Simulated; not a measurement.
Single-point calculation, with input and output: AlN

The run: single-point calculation of AlN (4 atoms in the cell). Method and program: DFT PBE, scalar-relativistic, plane waves, PAW, no spin polarisation.

The structure derives from a Materials Project entry. It belongs to a series of runs on one base structure; here: band edges sought over the zone. Figures and captions count atoms from 1; the log counts them from 0 in places.

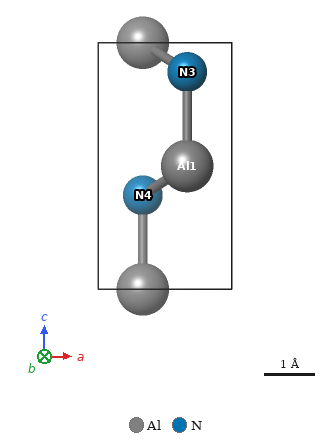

**Figure 1.** The structure (ball-and-stick view of the cell of the calculation, along the b axis; atoms are numbered from 1 in the order of the input). Near neighbours in the crystal (not all of them lie inside the picture): Al has 4 N at 1.90 to 1.91 Å; N has 4 Al at 1.90 to 1.91 Å.

The input:
```yaml
crystal:
  lattice:
    - [3.1302084203, 0.0, 0.0]
    - [-1.5651042102, 2.7108400111, 0.0]
    - [0.0, 0.0, 5.0180433215]
  atoms:
    - { symbol: Al, position: [0.6666666667, 0.3333333333, 0.4992342258] }
    - { symbol: Al, position: [0.3333333333, 0.6666666667, 0.9992342258] }
    - { symbol: "N", position: [0.6666666667, 0.3333333333, 0.8807657742] }
    - { symbol: "N", position: [0.3333333333, 0.6666666667, 0.3807657742] }
basis:
  ecutwfc: 420
  xc_grid: 2
kpoints:
  mp_grid: { grid: [12, 12, 6] }
  band_path: { path: [VBM, CBM], npoints: 2 }
hamiltonian:
  xc: pbe
scf:
  occupations: { method: gaussian, width: 0.01 }
output:
  forces: true
  stress: true
  eigenvalues: true
```

Launched with:
```bash
dft run input.yaml --threads 4 --pin off --max-ram 8192MiB --backend cpu --events-out ev --progress --plain --runs-dir out
```

The program's output:
```
Engine: dft, x86_64-unknown-linux-gnu
Pseudopotentials: kind: paw
Pseudopotential: Al, paw, valence charge 3, recommended cutoff 420 eV (normal), Al.paw
Pseudopotential: N, paw, valence charge 5, recommended cutoff 420 eV (normal), N.paw
Functional definition: PBE
  parameter kappa = 0.804
  parameter beta = 0.06672455060314922
  exchange = pbe_x(kappa = kappa, mu = beta*pi^2/3)
  correlation = pbe_c(beta = beta)
Crystal: 4 atoms, lattice volume = 42.581 Å³
Basis set: ecut = 420 eV, 833 PW (Γ), exchange–correlation on 48×48×72 points (8 copies of the dense FFT grid, shifted against one another)
Bands: 12, of which v1, the nominal top of the filled ones, is band 8 counted from 1 (7 counted from 0)
Symmetry: 12 space group operations
Space group: P63mc (ITA 186), of the structure as read, at distance tolerance 3.5e-5 Å
k-points: 76 of 864 (time reversal used)
Non-local potential: Al, projectors of the file, l = 0: 2, l = 1: 2, l = 2: 1
Non-local potential: N, projectors of the file, l = 0: 2, l = 1: 2, l = 2: 1
PAW form: soft (Blöchl's): semilocal exchange-correlation on the pseudo side does not see the compensation charge
PAW one-centre angular grid: Al, 110 points (default); XC on 64 Gauss nodes
PAW one-centre angular grid: N, 110 points (default); XC on 64 Gauss nodes
Initial density: superposition of atomic densities (neutral atoms: chi_scale 0, normalization atom), corrected by the library's trained network
Initial wavefunctions: pseudopotential atomic-orbital guess
Functional: x = pbe(κ = 0.804, μ = 0.2195149727645171), c = pbe(β = 0.06672455060314922)
SCF iter   1: F=—  HF=-1848.507859 eV  |F-HF|=—  |Δ(HF+E_count)|=         —  Δρ=8.19e-4  dr2=1.36e-4  ethr=1.77e-3  ⟨swp⟩=6.4  Hψ=6227  notcnv=0
preconditioner: auto → none  [insulator: Δε(μ)=4.031 eV  Ē_g=12.984 eV  σ=0.010 eV  W_gap=1.00  n_scr=2 (ndim 8)  ℏωp=22.8 eV  f_vac=0.000  D(μ)=0.00/eV (n_scr^D=0)  ε∞_Penn≈4.1]
SCF iter   2: F=—  HF=-1848.508142 eV  |F-HF|=—  |Δ(HF+E_count)|=   2.83e-4  Δρ=3.93e-4  dr2=1.94e-5  ethr=8.48e-7  ⟨swp⟩=2.4  Hψ=2355  notcnv=0
SCF iter   3: F=—  HF=-1848.507984 eV  |F-HF|=—  |Δ(HF+E_count)|=   1.58e-4  Δρ=7.50e-5  dr2=1.10e-6  ethr=1.21e-7  ⟨swp⟩=2.1  Hψ=1520  notcnv=0
iter 4 did not close the SCF: its close was put off for the readings that it lacked (scf_convergence_deferred on its scf_iter line)
SCF iter   4: F=-1848.507986 eV  HF=-1848.507986 eV  |F-HF|=1.35e-8  |Δ(HF+E_count)|=   2.77e-6  Δρ=9.19e-6  dr2=1.62e-8  ethr=6.86e-9  ⟨swp⟩=2.0  Hψ=1512  notcnv=0
iter 5 did not close the SCF: its close was put off for the readings that it lacked (scf_convergence_deferred on its scf_iter line)
SCF iter   5: F=-1848.507986 eV  HF=-1848.507986 eV  |F-HF|=3.48e-10  |Δ(HF+E_count)|=   1.58e-8  Δρ=1.91e-6  dr2=6.65e-10  ethr=1.01e-10  ⟨swp⟩=2.4  Hψ=1510  notcnv=0
SCF iter   6: F=-1848.507986 eV  HF=-1848.507986 eV  |F-HF|=7.50e-12  |Δ(HF+E_count)|=  1.48e-10  Δρ=2.93e-7  dr2=1.50e-11  ethr=4.16e-12  ⟨swp⟩=1.0  Hψ=2624  notcnv=0
SCF 1 converged in 6 iterations: F = -1848.507986 eV  dr2 = 1.50e-11
  greatest PAW one-centre occupation: 0.787 electrons in one spin orbital (limit 2), on the N atom at site 3 (counted from 0), in its partial waves of l = 0
NSCF: frozen V_eff on 28 k-points
NSCF: frozen V_eff on 28 k-points
NSCF: frozen V_eff on 28 k-points
NSCF: frozen V_eff on 27 k-points
NSCF: frozen V_eff on 4 k-points
NSCF: frozen V_eff on 3 k-points
NSCF: frozen V_eff on 3 k-points
NSCF: frozen V_eff on 3 k-points
NSCF: frozen V_eff on 3 k-points
NSCF: frozen V_eff on 3 k-points
SCF converged after 6 iterations
Free energy (F): -1848.507986 eV
Harris-Foulkes:  -1848.507986 eV  (|F-HF|=7.50e-12)
Internal energy: -1848.507986 eV  (E = F + TS)
E sigma→0 (E₀):  -1848.507986 eV
Fermi energy:    8.960179 eV
--- Per-component energies (eV) ---
  E_band       = 27.853875
  E_kinetic    = 317.319662
  E_local      = -451.606827  (includes V_loc(G=0)·N_el)
  E_nonlocal   = 110.505697
  E_hartree    = 156.641351
  E_xc         = -203.249735
  E_vxc        = -215.379587  (∫ρ·V_xc dr)
  E_paw        = -1190.067255  (= ΣΔE_a)
  E_vpaw       = -46.267936  (= ΣTr[D̂ρ^β])
  E_aug_tail   = 0.000195  (compensation charges beyond the density's cutoff)
  E_ewald      = -588.051075
  E_smearing   = -0.000000  (= −TS)
  E_closure    = -0.000000  (closes the sum)
  Σ components = -1848.507986   (vs F -1848.507986, Δ=0.00e0)
--- Forces (eV/Å), atoms counted from 1 ---
  atom   1  Al     0.00000000     0.00000000    -0.00043980
  atom   2  Al    -0.00000000    -0.00000000    -0.00043980
  atom   3  N      0.00000000    -0.00000000     0.00042697
  atom   4  N     -0.00000000     0.00000000     0.00042697
  max |Σ_I F_I| component: 2.57e-5 eV/Å
--- Stress (GPa, compression-positive) ---
        0.006069       0.000000       0.000000
        0.000000       0.006069      -0.000000
        0.000000      -0.000000       0.007098
  P = ⅓ Tr σ = 0.0064 GPa (0.064 kbar)
--- Band table (eV; the first three rows and the last of 76) ---
  k-point 0: bands = ["-8.1119", "-6.0341", "1.0472", "6.1012", "6.1012", "6.7406", "6.7406", "6.9432", "10.9772", "13.4568", "17.3962", "17.9790"]
  k-point 1: bands = ["-8.0082", "-6.2329", "1.4071", "6.1415", "6.1415", "6.3401", "6.6957", "6.6957", "11.4787", "13.5215", "17.2233", "17.9492"]
  k-point 2: bands = ["-7.7082", "-6.7080", "2.3553", "5.0611", "6.2542", "6.2542", "6.5740", "6.5740", "12.4379", "13.5765", "16.9487", "17.9333"]
  k-point 75: bands = ["-5.6435", "-5.6435", "2.1738", "2.1738", "3.1646", "3.1646", "6.1570", "6.1570", "14.2969", "14.2969", "14.6572", "14.6572"]
```

Key numbers:

```tsv
quantity	value
outcome	converged
space group (tolerance 0.01 Å)	P6₃mc (186)
electrons treated	16
free energy	−1848.5080 eV
Fermi energy	8.960 eV
gap on the k-point mesh	4.03 eV
gap on the band path	4.03 eV
pressure	0.01 GPa
largest force (length of the vector)	under 0.001 eV/Å
hardware	4 threads of Intel Xeon @ 2.70GHz, 189 GiB of memory available, shared host
wall time	2.2 s (CPU time 7 s)
peak memory	0.39 GiB
```
